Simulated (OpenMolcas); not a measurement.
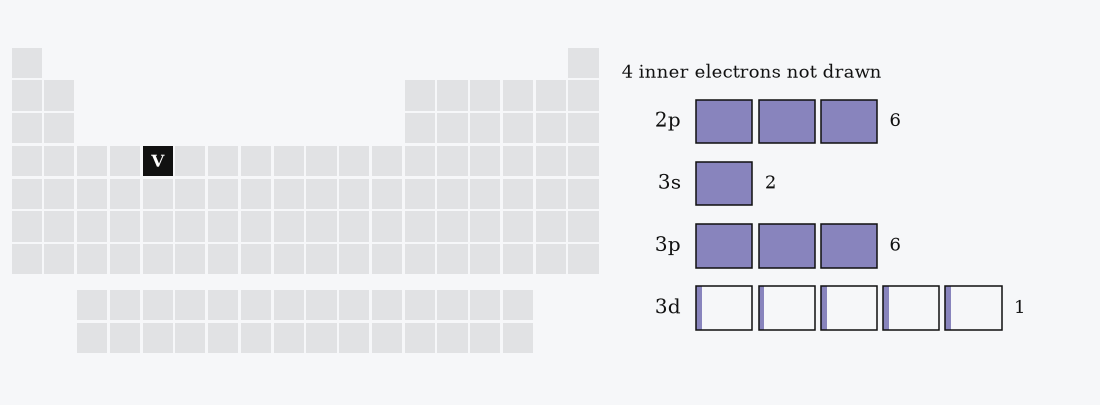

Left, the place of vanadium in the periodic table; right, the outer shells of the leading configuration of the lowest level: a box for each of the 2l + 1 orbitals, shaded by the share of the shell that is filled, with the electron count at the right.

## Run report: V⁴⁺, multiconfigurational calculation

System: V⁴⁺, among 2 point charges of −1 e at 1.94 Å, linear (D∞h), whose field is part of the energies.
Method: state-averaged CASSCF, active space 1 electron in the shell 3d, basis ANO-RCC-VDZP, DKH2 scalar Hamiltonian, spin-orbit coupling by RASSI with atomic mean-field integrals (OpenMolcas).

**Input file**
```
&GATEWAY
Coord
1

V 0.0 0.0 0.0
Basis=ANO-RCC-VDZP
Group=XYZ
NoMove
AngMom=0.0 0.0 0.0
AMFI
XField
1 Angstrom 0
0.000000 0.000000 1.940000 -1.000000
&SEWARD
&RASSCF
FileOrb=start.orb
Symmetry=1
Spin=2
nActEl=1 0 0
Inactive=3 6
Ras2=5 0
CIRoot=5 5 1
SDav=5
CIMx=300
Iter=120 100
PrWF=0.3
OrbListing=Nothing
MaxOrb=0
>>> COPY $Project.JobIph JOB001
&RASSI
NrOfJobIphs=1 5
1 2 3 4 5
IphNames
JOB001
EJob
SpinOrbit
DIPRint=1.0
SOCoupling=1000.0
Subsets=2
Property=9
'ANGMOM' 1 'ANGMOM' 2 'ANGMOM' 3 'MLTPL  1' 1 'MLTPL  1' 2 'MLTPL  1' 3
'AMFI' 1 'AMFI' 2 'AMFI' 3
SOProperty=3
'ANGMOM' 1 'ANGMOM' 2 'ANGMOM' 3
```

The file start.orb holds starting orbitals from an earlier step. A driver script formed the levels outside the program, from RASSI's spin-orbit matrix and the active-space energies, averaged over the components of each term or state.

Launched with:
```bash
OMP_NUM_THREADS=1 MOLCAS_MEM=1689 MOLCAS_PROJECT=a pymolcas a.inp > a.log  # once for each step of the input, in one work folder
```

**The program's output (extracts)**
```
--- SEWARD ---
Basis set label: V.ANO-RCC...5S4P2D1F.

      Electronic valence basis set:
      ------------------
      Associated Effective Charge  23.000000 au
      Associated Actual Charge     23.000000 au
      Nuclear Model: Point charge

      Shell  nPrim  nBasis  Cartesian Spherical Contaminant
         s      21       5        X
         p      15       4        X
         d      10       2                 X
         f       6       1                 X
                  Relativistic Douglas-Kroll-Hess integrals:
                    - DKH order of Hamiltonian: 2
                    - DKH order of Properties : 0
                  Atomic mean-field integrals
--- RASSCF ---
Wave function specifications:
      -----------------------------

      Number of closed shell electrons          18
      Number of electrons in active shells       1
      Max number of holes in RAS1 space          0
      Max nr of electrons in RAS3 space          0
      Number of inactive orbitals                9
      Number of active orbitals                  5
      Number of secondary orbitals              20
      Spin quantum number                      0.5
      State symmetry                             1
Orbital specifications:
      -----------------------

      Symmetry species                           1   2
                                                ag  au
      Frozen orbitals                            0   0
      Inactive orbitals                          3   6
      Active orbitals                            5   0
      RAS1 orbitals                              0   0
      RAS2 orbitals                              5   0
      RAS3 orbitals                              0   0
      Secondary orbitals                         7  13
      Deleted orbitals                           0   0
      Number of basis functions                 15  19
      Number of CSFs                             5
      Number of root(s) required                 5
      Iter CI   SX   CI       RASSCF       Energy    max ROT     max BLB   max BLB  Level Ln srch  Step   QN
          iter iter root      energy       change     param      element    value   shift minimum  type update
 Nr of preliminary CI iterations:   1
        1   1    8    0  -946.59015552    0.00E+00   3.39E-01*   6  12 2 -5.53E-01*  0.00   0.00    SX    NO
        2   1    7    0  -946.86443221   -2.74E-01*  6.09E-02    4  10 2  8.55E-02*  0.00   0.00    SX    NO
        3   1    6    0  -946.86821028   -3.78E-03* -3.04E-02    6  12 2 -1.48E-02*  0.00   0.00    SX    NO
        4   1    6    0  -946.86866774   -4.57E-04* -1.25E-02    4  10 2  5.67E-03*  0.00   0.00    SX    NO
        5   1    6    0  -946.86873590   -6.82E-05* -6.59E-03    6  12 2 -2.23E-03*  0.00   0.69    QN   YES
        6   1    5    0  -946.86875457   -1.87E-05* -1.62E-03    6   9 1  1.82E-04*  0.00   0.99    QN   YES
        7   1    5    0  -946.86875473   -1.62E-07*  6.02E-04    5  11 2  1.19E-04*  0.00   0.61    QN   YES
        8   1    4    0  -946.86875484   -1.08E-07* -9.45E-06    5  11 2  1.70E-06   0.00   1.00    QN   YES
        9   1    3    0  -946.86875484   -1.83E-11   3.57E-06    6  10 1 -8.81E-07   0.00   0.70    QN   YES
      Convergence after  9 iterations
       10   1    3    0  -946.86875484   -4.77E-12   3.57E-06    6  12 2 -1.34E-07   0.00   0.70    QN   YES
      Natural orbitals and occupation numbers for root  1
      sym 1:   1.000000   0.000000   0.000000   0.000000   0.000000
      Natural orbitals and occupation numbers for root  2
      sym 1:  -0.000000  -0.000000   0.000000  -0.000000   1.000000
      Natural orbitals and occupation numbers for root  3
      sym 1:   0.000000   1.000000   0.000000   0.000000  -0.000000
::    RASSCF root number  1 Total energy:   -946.88349773
::    RASSCF root number  2 Total energy:   -946.88349773
::    RASSCF root number  3 Total energy:   -946.86327299
::    RASSCF root number  4 Total energy:   -946.86327299
::    RASSCF root number  5 Total energy:   -946.85023277
--- RASSI ---
SPIN-FREE ENERGIES:
  (Shifted by EMIN (a.u.) =       -946.8834977264)

 SF State       Relative EMIN(au)   Rel lowest level(eV)    D:o, cm**(-1)      L_eff

     1             0.0000000000        0.0000000000              0.0000         2.0
     2             0.0000000000        0.0000000000              0.0000         2.0
     3             0.0202247364        0.5503431134           4438.8166         2.0
     4             0.0202247364        0.5503431134           4438.8166         2.0
     5             0.0332649551        0.9051855422           7300.8138         2.0
     Dipole printing threshold changed to   1.00000000E+00
Eigenvalues of complex Hamiltonian:
   -----------------------------------
  (Shifted by EMIN (a.u.) =       -946.8834977264)

 SO State       Relative EMIN(au)   Rel lowest level(eV)    D:o, cm**(-1)     J-value

     1            -0.0011202629        0.0000000000              0.0000         1.1
     2            -0.0011202629        0.0000000000              0.0000         1.1
     3             0.0010676154        0.0595352014            480.1838         1.2
     4             0.0010676154        0.0595352014            480.1838         1.2
     5             0.0195566056        0.5626462550           4538.0481         1.8
     6             0.0195566056        0.5626462550           4538.0481         1.8
     7             0.0208169844        0.5969429103           4814.6693         1.9
     8             0.0208169844        0.5969429103           4814.6693         1.9
     9             0.0333934855        0.9391669392           7574.8922         2.2
    10             0.0333934855        0.9391669392           7574.8922         2.2
Weights of the five most important spin-orbit-free states for each spin-orbit state.

 SO State  Total energy (au)           Spin-free states, spin, and weights
 -------------------------------------------------------------------------------------------------------
    1        -0.001120       2 0.5  0.4988    1 0.5  0.4988    4 0.5  0.0012    3 0.5  0.0012    5 0.5  0.0000
    2        -0.001120       2 0.5  0.4988    1 0.5  0.4988    4 0.5  0.0012    3 0.5  0.0012    5 0.5  0.0000
    3         0.001068       2 0.5  0.5000    1 0.5  0.5000    5 0.5  0.0000    4 0.5  0.0000    3 0.5  0.0000
    4         0.001068       2 0.5  0.5000    1 0.5  0.5000    5 0.5  0.0000    4 0.5  0.0000    3 0.5  0.0000
    5         0.019557       3 0.5  0.4954    4 0.5  0.4954    5 0.5  0.0093    2 0.5  0.0000    1 0.5  0.0000
    6         0.019557       3 0.5  0.4954    4 0.5  0.4954    5 0.5  0.0093    2 0.5  0.0000    1 0.5  0.0000
    7         0.020817       4 0.5  0.4988    3 0.5  0.4988    2 0.5  0.0012    1 0.5  0.0012    5 0.5  0.0000
    8         0.020817       4 0.5  0.4988    3 0.5  0.4988    2 0.5  0.0012    1 0.5  0.0012    5 0.5  0.0000
    9         0.033393       5 0.5  0.9907    4 0.5  0.0046    3 0.5  0.0046    2 0.5  0.0000    1 0.5  0.0000
   10         0.033393       5 0.5  0.9907    4 0.5  0.0046    3 0.5  0.0046    2 0.5  0.0000    1 0.5  0.0000
 -------------------------------------------------------------------------------------------------------
```

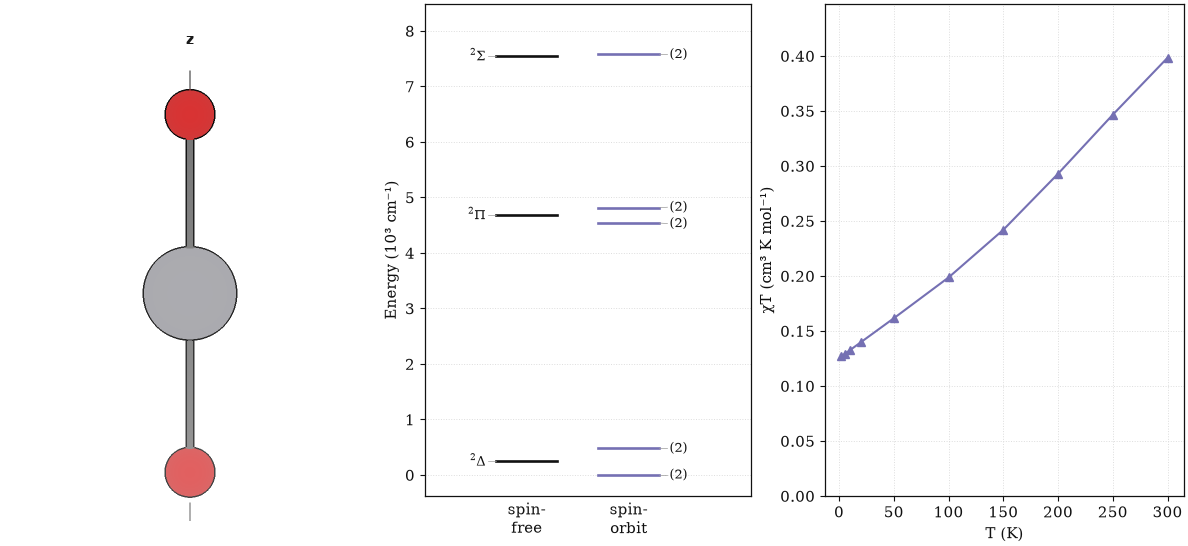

V⁴⁺ (3d) among 2 point charges of −1 e at 1.94 Å, arranged as: linear (D∞h), with its levels and susceptibility. Labels give the representation in O, Td, D4 or D3 as the site allows (double group for half-integer spin) where it could be assigned and, in brackets, the degeneracy; spin-free states, where drawn, share the zero of the spin-orbit levels. Powder susceptibility by Van Vleck's formula. The ground level is a Kramers doublet, 100 % from states of spin multiplicity 2. Its principal g values are 0.00, 0.00 and 2.00, easy-axis. The next level lies at 480 cm⁻¹. The lowest spin-free state is ²Δ, from the free-ion D term; of the same spin there follow at 4,440 cm⁻¹ (²Π) and 7,300 cm⁻¹ (²Σ) above it. χT is 0.127 cm³ K mol⁻¹ at 2 K and 0.398 at 300 K, an effective moment of 1.79 μB.

**Results in brief**

- outcome: converged
- energy of the lowest spin-free term: −946.88350 hartree
- energy of the lowest spin-orbit level: −946.88462 hartree
- largest spread among components of a term: 0.0 cm⁻¹
- hardware: 1 thread of Arm Neoverse V1, 24 GiB of memory available, shared host
- wall time: 1.6 s

**Notes**

Caveats: point charges lack covalency, field too small at true ligand charges.
